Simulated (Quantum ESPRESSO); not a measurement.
# Electron bands of MgTe

MgTe in the hexagonal space group P6₃mc, with a = 4.520 Å and c = 7.330 Å. The plot shows bands taken from a PBE calculation by Quantum ESPRESSO (a plane-wave cutoff of 544 eV and 6 × 6 × 4 k-points). Dots are the computed points. Zero is the top of the valence band.

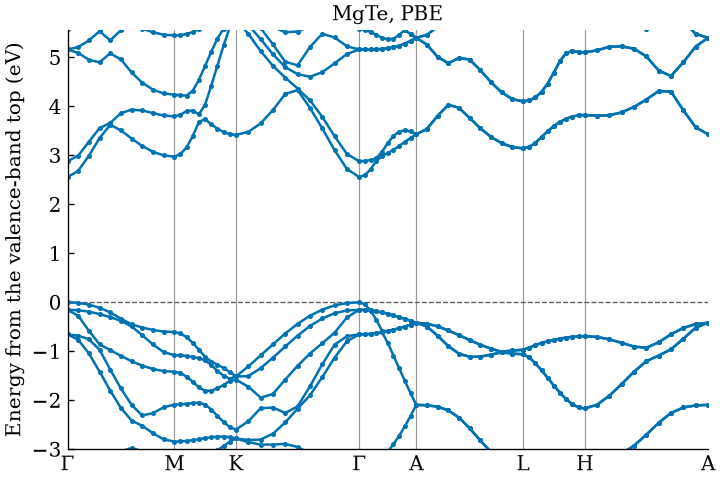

## Questions

1. Where on the path does the valence band peak?
2. Where does the lowest empty state lie?
3. Is the gap on this path direct, and how large is it?

## Answers

1. At Γ.
2. At Γ.
3. Direct, 2.56 eV.

PBE as a rule gives too small a gap, so the measured one is probably larger. No spin–orbit coupling is included, which for Te changes the bands noticeably.

Measured cost of this study's runs, whether or not they are used above (Quantum ESPRESSO's pw.x, PBE, MgTe, 4 atoms, cutoff 544.2 eV), all on 2 MPI ranks of Arm Neoverse V2, shared host:

| run | k-mesh | wall time |
| --- | --- | --- |
| SCF | 6×6×4 | 18 s |
| bands at fixed density | – | 61 s |

Each time is that of one step. Some steps read the files of earlier runs, which need not all be listed here.

[This study's Quantum ESPRESSO runs used version 7.5.]
